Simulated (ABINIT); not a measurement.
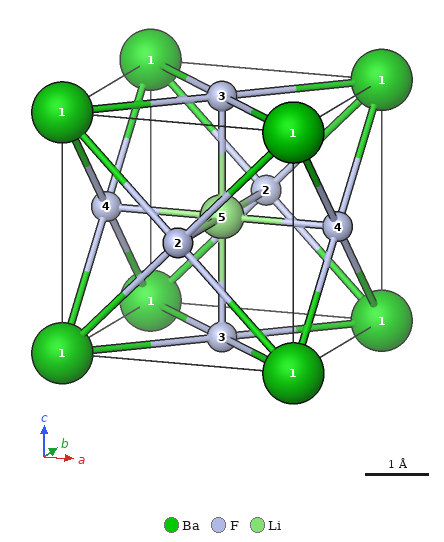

**Figure 1.** The structure (ball-and-stick view of the cell of the calculation, seen slightly off an axis; atoms are numbered from 1 in the order of the input). An atom can appear more than once, as a periodic image.

# Run report: BaLiF₃, dielectric calculation (part 1 of 2)

- system: BaLiF₃ (Pm-3m, 5 atoms in the cell)
- method: Kohn-Sham DFT of a periodic cell, LDA, PseudoDojo NC SR LDA v0.4.1 standard, no spin polarisation (ABINIT 10.8.3)

The structure derives from a Materials Project entry.

### Input
```
ndtset 3

pp_dirpath "./"
pseudos "Ba.upf, F.upf, Li.upf"

acell 3.98858164 3.98858164 3.98858164 Angstrom
rprim
     1.0000000000     0.0000000000     0.0000000000
     0.0000000000     1.0000000000     0.0000000000
     0.0000000000     0.0000000000     1.0000000000
ntypat 3
znucl 56 9 3
natom 5
typat 1 2 2 2 3
xred
            0.0            0.0            0.0
            1/2            0.0            1/2
            1/2            1/2            0.0
            0.0            1/2            1/2
            1/2            1/2            1/2

ecut 35.0

ngkpt 6 6 6
nshiftk 1
shiftk 0.5 0.5 0.5

ixc 7

nband 17
occopt 1

nstep 80
diemac 6.0

prteig 0
prtebands 0
prtwf 0
prtden 0
prtpot 0

kptopt1 1
tolvrs1 1.0e-15
prtwf1 1

iscf2 -3
rfelfd2 2
rfdir2 1 1 1
getwfk2 1
kptopt2 2
nqpt2 1
qpt2 0.0 0.0 0.0
tolwfr2 1.0e-18
prtwf2 1

rfelfd3 3
rfdir3 1 1 1
getwfk3 1
getddk3 2
kptopt3 2
nqpt3 1
qpt3 0.0 0.0 0.0
tolvrs3 1.0e-8
```

### File mrgddb.in
```
merged_DDB
BaLiF3
2
runo_DS1_DDB
runo_DS3_DDB
```

### File anaddb.abi
```
ddb_filepath "merged_DDB"
output_file "anaddb.abo"
outdata_prefix "ana"
asr 2
chneut 1
dipdip 1
dieflag 2
enunit 0
```

Run on 1 thread of Intel Xeon (Sapphire Rapids), 32 GiB of memory available, shared host.

Launch command:
```bash
abinit run.abi > log 2>&1
mrgddb < mrgddb.in > mrgddb.log 2>&1
anaddb anaddb.abi > anaddb.log 2>&1
```

### The program's output
```
.Version 10.8.3 of ABINIT
 DATASET    1 : space group Pm -3 m (#221); Bravais cP (primitive cubic)
================================================================================
 Values of the parameters that define the memory need for DATASET  1.
     intxc =       0    ionmov =       0      iscf =       7    lmnmax =       6
     lnmax =       6     mgfft =      45  mpssoang =       3    mqgrid =    3001
     natom =       5  nloc_mem =       1    nspden =       1   nspinor =       1
    nsppol =       1      nsym =      48    n1xccc =    2501    ntypat =       3
    occopt =       1   xclevel =       1
       mpw =        4257          nfft =       91125          nkpt =          10
================================================================================
================================================================================

 DATASET    2 : space group Pm -3 m (#221); Bravais cP (primitive cubic)
================================================================================
 Values of the parameters that define the memory need for DATASET  2 (RF).
     intxc =       0      iscf =      -3    lmnmax =       6     lnmax =       6
     mgfft =      45  mpssoang =       3    mqgrid =    3001     natom =       5
  nloc_mem =       1    nspden =       1   nspinor =       1    nsppol =       1
      nsym =      48    n1xccc =    2501    ntypat =       3    occopt =       1
   xclevel =       1
      nfft =       91125          nkpt =         108
================================================================================
================================================================================

 DATASET    3 : space group Pm -3 m (#221); Bravais cP (primitive cubic)
================================================================================
 Values of the parameters that define the memory need for DATASET  3 (RF).
     intxc =       0      iscf =       7    lmnmax =       6     lnmax =       6
     mgfft =      45  mpssoang =       3    mqgrid =    3001     natom =       5
  nloc_mem =       1    nspden =       1   nspinor =       1    nsppol =       1
      nsym =      48    n1xccc =    2501    ntypat =       3    occopt =       1
   xclevel =       1
      nfft =       91125          nkpt =         108
================================================================================
================================================================================

--------------------------------------------------------------------------------
------------- Echo of variables that govern the present computation ------------
--------------------------------------------------------------------------------
 -outvars: echo values of preprocessed input variables --------
            acell      7.5373269304E+00  7.5373269304E+00  7.5373269304E+00 Bohr
              amu      1.37327000E+02  1.89984032E+01  6.94100000E+00
           diemac      6.00000000E+00
             ecut      3.50000000E+01 Hartree
           getddk1          0
           getddk2          0
           getddk3          2
           getwfk1          0
           getwfk2          1
           getwfk3          1
             iscf1          7
             iscf2         -3
             iscf3          7
              ixc           7
           jdtset        1    2    3
                       outvar_i_n : Printing only first  50 k-points.
           kptopt1          1
           kptopt2          2
           kptopt3          2
         kptrlatt        6    0    0      0    6    0      0    0    6
          kptrlen      4.52239616E+01
            natom           5
            nband1         17
            nband2         17
            nband3         17
           ndtset           3
            ngfft          45      45      45
             nkpt1         10
             nkpt2        108
             nkpt3        108
             nqpt1          0
             nqpt2          1
             nqpt3          1
            nstep          80
             nsym          48
           ntypat           3
        optdriver1          0
        optdriver2          1
        optdriver3          1
           prtden           0
        prtebands           0
           prteig           0
            prtwf1          1
            prtwf2          1
            prtwf3          0
           rfelfd1          0
           rfelfd2          2
           rfelfd3          3
           shiftk      5.00000000E-01  5.00000000E-01  5.00000000E-01
          spgroup         221
           tolvrs1     1.00000000E-15
           tolvrs2     0.00000000E+00
           tolvrs3     1.00000000E-08
           tolwfr1     0.00000000E+00
           tolwfr2     1.00000000E-18
           tolwfr3     0.00000000E+00
            typat      1  2  2  2  3
                       outvars : Printing only first  50 k-points.
           xangst      0.0000000000E+00  0.0000000000E+00  0.0000000000E+00
                       1.9942908200E+00  0.0000000000E+00  1.9942908200E+00
                       1.9942908200E+00  1.9942908200E+00  0.0000000000E+00
                       0.0000000000E+00  1.9942908200E+00  1.9942908200E+00
                       1.9942908200E+00  1.9942908200E+00  1.9942908200E+00
            xcart      0.0000000000E+00  0.0000000000E+00  0.0000000000E+00
                       3.7686634652E+00  0.0000000000E+00  3.7686634652E+00
                       3.7686634652E+00  3.7686634652E+00  0.0000000000E+00
                       0.0000000000E+00  3.7686634652E+00  3.7686634652E+00
                       3.7686634652E+00  3.7686634652E+00  3.7686634652E+00
             xred      0.0000000000E+00  0.0000000000E+00  0.0000000000E+00
                       5.0000000000E-01  0.0000000000E+00  5.0000000000E-01
                       5.0000000000E-01  5.0000000000E-01  0.0000000000E+00
                       0.0000000000E+00  5.0000000000E-01  5.0000000000E-01
                       5.0000000000E-01  5.0000000000E-01  5.0000000000E-01
            znucl       56.00000    9.00000    3.00000

================================================================================

 chkinp: Checking input parameters for consistency, jdtset=   1.

 chkinp: Checking input parameters for consistency, jdtset=   2.

 chkinp: Checking input parameters for consistency, jdtset=   3.

================================================================================
== DATASET  1 ==================================================================

--- !DatasetInfo
iteration_state: {dtset: 1, }
dimensions: {natom: 5, nkpt: 10, mband: 17, nsppol: 1, nspinor: 1, nspden: 1, mpw: 4257, }
cutoff_energies: {ecut:  35.0, pawecutdg:  -1.0, }
electrons: {nelect:   3.40000000E+01, charge:   0.00000000E+00, occopt:   1.00000000E+00, tsmear:   1.00000000E-02, }
meta: {optdriver: 0, ionmov: 0, optcell: 0, iscf: 7, paral_kgb: 0, }
...

 Exchange-correlation functional for the present dataset will be:
  LDA: Perdew-Wang 92 LSD fit to Ceperley-Alder data - ixc=7
  J.P.Perdew and Y.Wang, PRB 45, 13244 (1992)

 Real(R)+Recip(G) space primitive vectors, cartesian coordinates (Bohr,Bohr^-1):
 R(1)=  7.5373269  0.0000000  0.0000000  G(1)=  0.1326730  0.0000000  0.0000000
 R(2)=  0.0000000  7.5373269  0.0000000  G(2)=  0.0000000  0.1326730  0.0000000
 R(3)=  0.0000000  0.0000000  7.5373269  G(3)=  0.0000000  0.0000000  0.1326730
 Unit cell volume ucvol=  4.2820532E+02 bohr^3
 Angles (23,13,12)=  9.00000000E+01  9.00000000E+01  9.00000000E+01 degrees

 getcut: wavevector=  0.0000  0.0000  0.0000  ngfft=  45  45  45
         ecut(hartree)=     35.000   => boxcut(ratio)=   2.19198

--- Pseudopotential description ------------------------------------------------
- pspini: atom type   1  psp file is ./Ba.upf
  56.00000  10.00000  180309                  znucl, zion, pspdat
12 -1012 2 -1 1912                            pspcod,pspxc,lmax,lloc,mmax
     nproj     2     2     2

- pspini: atom type   2  psp file is ./F.upf
   9.00000   7.00000  201202                  znucl, zion, pspdat
12 -1012 2 -1 824                             pspcod,pspxc,lmax,lloc,mmax
     nproj     2     2     1

- pspini: atom type   3  psp file is ./Li.upf
   3.00000   3.00000  180309                  znucl, zion, pspdat
12 -1012 1 -1 1944                            pspcod,pspxc,lmax,lloc,mmax
     nproj     2     2     0

   1.47571158E+03                                ecore*ucvol(ha*bohr**3)
--------------------------------------------------------------------------------

================================================================================

--- !BeginCycle
iteration_state: {dtset: 1, }
solver: {iscf: 7, nstep: 80, nline: 4, wfoptalg: 0, }
tolerances: {tolvrs: 1.00E-15, }
...

     iter   Etot(hartree)      deltaE(h)  residm     vres2
 ETOT  1  -108.88224448180    -1.089E+02 2.516E-01 4.163E+01
 ETOT  2  -109.39526230722    -5.130E-01 7.040E-03 1.776E+02
 ETOT  3  -109.31420845532     8.105E-02 6.793E-04 6.626E+02
 ETOT  4  -109.37020047864    -5.599E-02 1.034E-03 2.484E+02
 ETOT  5  -109.41040888392    -4.021E-02 4.850E-04 3.017E+01
 ETOT  6  -109.41577011905    -5.361E-03 5.865E-05 1.705E-02
 ETOT  7  -109.41577674897    -6.630E-06 1.680E-07 2.359E-03
 ETOT  8  -109.41577738586    -6.369E-07 2.783E-09 7.317E-06
 ETOT  9  -109.41577738866    -2.806E-09 6.403E-11 7.852E-06
 ETOT 10  -109.41577738988    -1.218E-09 1.548E-11 4.640E-09
 ETOT 11  -109.41577738988    -2.714E-12 1.577E-14 1.521E-10
 ETOT 12  -109.41577738988     1.336E-12 1.917E-16 6.377E-12
 ETOT 13  -109.41577738988    -5.684E-13 2.024E-17 1.100E-13
 ETOT 14  -109.41577738988     1.819E-12 2.667E-19 2.283E-15
 ETOT 15  -109.41577738988    -2.842E-12 3.007E-21 1.943E-16

 At SCF step   15       vres2   =  1.94E-16 < tolvrs=  1.00E-15 =>converged.

 Cartesian components of stress tensor (hartree/bohr^3)
  sigma(1 1)=  2.60212831E-04  sigma(3 2)=  0.00000000E+00
  sigma(2 2)=  2.60212831E-04  sigma(3 1)=  0.00000000E+00
  sigma(3 3)=  2.60212831E-04  sigma(2 1)=  0.00000000E+00

--- !ResultsGS
iteration_state: {dtset: 1, }
comment   : Summary of ground state results
lattice_vectors:
- [  7.5373269,   0.0000000,   0.0000000, ]
- [  0.0000000,   7.5373269,   0.0000000, ]
- [  0.0000000,   0.0000000,   7.5373269, ]
lattice_lengths: [   7.53733,    7.53733,    7.53733, ]
lattice_angles: [ 90.000,  90.000,  90.000, ] # degrees, (23, 13, 12)
lattice_volume:   4.2820532E+02
convergence: {deltae: -2.842E-12, res2:  1.943E-16, residm:  3.007E-21, diffor: null, }
etotal    :  -1.09415777E+02
entropy   :   0.00000000E+00
fermie    :   6.48557721E-02
cartesian_stress_tensor: # hartree/bohr^3
- [  2.60212831E-04,   0.00000000E+00,   0.00000000E+00, ]
- [  0.00000000E+00,   2.60212831E-04,   0.00000000E+00, ]
- [  0.00000000E+00,   0.00000000E+00,   2.60212831E-04, ]
pressure_GPa:  -7.6557E+00
xred      :
- [  0.0000E+00,   0.0000E+00,   0.0000E+00, Ba]
- [  5.0000E-01,   0.0000E+00,   5.0000E-01,  F]
- [  5.0000E-01,   5.0000E-01,   0.0000E+00,  F]
- [  0.0000E+00,   5.0000E-01,   5.0000E-01,  F]
- [  5.0000E-01,   5.0000E-01,   5.0000E-01, Li]
cartesian_forces: # hartree/bohr
- [ -0.00000000E+00,  -0.00000000E+00,  -0.00000000E+00, ]
- [ -0.00000000E+00,  -0.00000000E+00,  -0.00000000E+00, ]
- [ -0.00000000E+00,  -0.00000000E+00,  -0.00000000E+00, ]
- [ -0.00000000E+00,  -0.00000000E+00,  -0.00000000E+00, ]
- [ -0.00000000E+00,  -0.00000000E+00,  -0.00000000E+00, ]
force_length_stats: {min:   0.00000000E+00, max:   0.00000000E+00, mean:   0.00000000E+00, }
...

 Integrated electronic density in atomic spheres:
 ------------------------------------------------
 Atom  Sphere_radius  Integrated_density
    1        2.00000          5.23952275
    2        2.00000          7.03319492
    3        2.00000          7.03319492
    4        2.00000          7.03319492
    5        2.00000          2.36940323
================================================================================

 ----iterations are completed or convergence reached----

 Mean square residual over all n,k,spin=   73.177E-23; max=  30.070E-22
 reduced coordinates (array xred) for    5 atoms
       0.000000000000      0.000000000000      0.000000000000
       0.500000000000      0.000000000000      0.500000000000
       0.500000000000      0.500000000000      0.000000000000
       0.000000000000      0.500000000000      0.500000000000
       0.500000000000      0.500000000000      0.500000000000
 rms dE/dt=  0.0000E+00; max dE/dt=  0.0000E+00; dE/dt below (all hartree)
    1       0.000000000000      0.000000000000      0.000000000000
    2       0.000000000000      0.000000000000      0.000000000000
    3       0.000000000000      0.000000000000      0.000000000000
    4       0.000000000000      0.000000000000      0.000000000000
    5       0.000000000000      0.000000000000      0.000000000000

 cartesian coordinates (angstrom) at end:
    1      0.00000000000000     0.00000000000000     0.00000000000000
    2      1.99429082000000     0.00000000000000     1.99429082000000
    3      1.99429082000000     1.99429082000000     0.00000000000000
    4      0.00000000000000     1.99429082000000     1.99429082000000
    5      1.99429082000000     1.99429082000000     1.99429082000000

 cartesian forces (hartree/bohr) at end:
    1     -0.00000000000000    -0.00000000000000    -0.00000000000000
    2     -0.00000000000000    -0.00000000000000    -0.00000000000000
    3     -0.00000000000000    -0.00000000000000    -0.00000000000000
    4     -0.00000000000000    -0.00000000000000    -0.00000000000000
    5     -0.00000000000000    -0.00000000000000    -0.00000000000000
 frms,max,avg= 0.0000000E+00 0.0000000E+00   0.000E+00  0.000E+00  0.000E+00 h/b

 cartesian forces (eV/Angstrom) at end:
    1     -0.00000000000000    -0.00000000000000    -0.00000000000000
    2     -0.00000000000000    -0.00000000000000    -0.00000000000000
    3     -0.00000000000000    -0.00000000000000    -0.00000000000000
    4     -0.00000000000000    -0.00000000000000    -0.00000000000000
    5     -0.00000000000000    -0.00000000000000    -0.00000000000000
 frms,max,avg= 0.0000000E+00 0.0000000E+00   0.000E+00  0.000E+00  0.000E+00 e/A
 length scales=  7.537326930424  7.537326930424  7.537326930424 bohr
              =  3.988581640000  3.988581640000  3.988581640000 angstroms
 Fermi (or HOMO) energy (hartree) =   0.06486   Average Vxc (hartree)=  -0.40083
 Eigenvalues (hartree) for nkpt=  10  k points:
 kpt#   1, nband= 17, wtk=  0.03704, kpt=  0.0833  0.0833  0.0833 (reduced coord)
  -1.38804   -0.79501   -0.63971   -0.62499   -0.62499   -0.24302   -0.24302   -0.23967
  -0.01005   -0.00146   -0.00146    0.03044    0.03044    0.03649    0.05596    0.06486
   0.06486
 prteigrs : prtvol=0 or 1, do not print more k-points.

--- !EnergyTerms
iteration_state     : {dtset: 1, }
comment             : Components of total free energy in Hartree
kinetic             :  6.01584629709665E+01
hartree             :  2.52552486252876E+01
xc                  : -2.46022857621110E+01
Ewald energy        : -7.97678121165285E+01
psp_core            :  3.44627101181395E+00
local_psp           : -8.47787374681909E+01
non_local_psp       : -9.12692465112018E+00
total_energy        : -1.09415777389883E+02
total_energy_eV     : -2.97735497996037E+03
band_energy         : -9.14859975851569E+00
...

 Cartesian components of stress tensor (hartree/bohr^3)
  sigma(1 1)=  2.60212831E-04  sigma(3 2)=  0.00000000E+00
  sigma(2 2)=  2.60212831E-04  sigma(3 1)=  0.00000000E+00
  sigma(3 3)=  2.60212831E-04  sigma(2 1)=  0.00000000E+00
```

The ABINIT run behind this (5 atoms in its input) needed 14 min of wall time on one thread of Intel Xeon Platinum 8488C (Sapphire Rapids). The machine was shared with other jobs.
